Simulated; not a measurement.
# How CdS expands on heating

Hawleyite (CdS) in the cubic space group F4̄3m; a = 5.926 Å. Computed with PBE phonons from the program in the quasi-harmonic approximation.

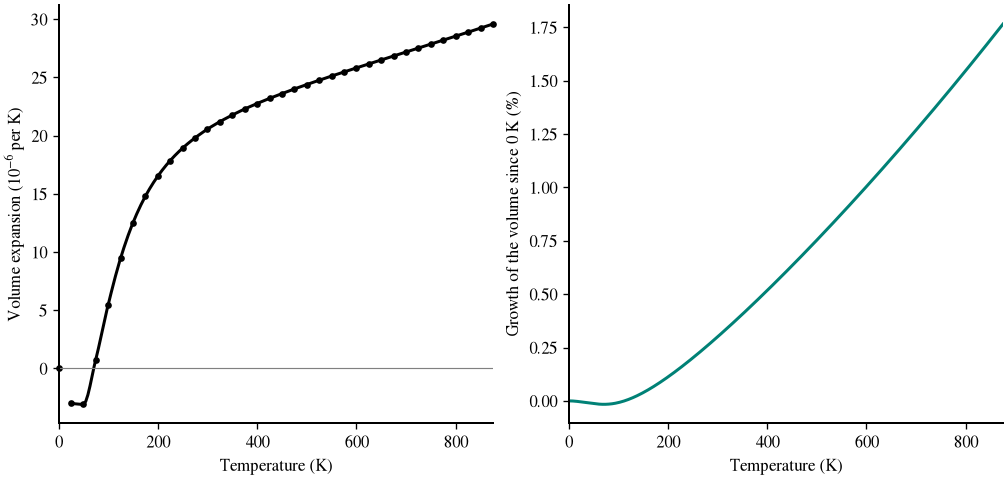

At 300 K the volume grows by 20.6 × 10⁻⁶ per kelvin, which is 6.9 × 10⁻⁶ for a length. Below about 70 K the coefficient is negative: there the crystal contracts as it warms. From 0 to 875 K the volume grows by 1.77 % in all. The quasi-harmonic approximation behind this lets the phonons depend on the volume and on nothing else, which fails near melting.

Cost of the run (DFPT phonons, PBE, CdS, 2 atoms, k-mesh 8×8×8, cutoff 420 eV, q-mesh 4×4×4): 2.9 min of wall time on 2 threads of Arm Neoverse V2, shared host.
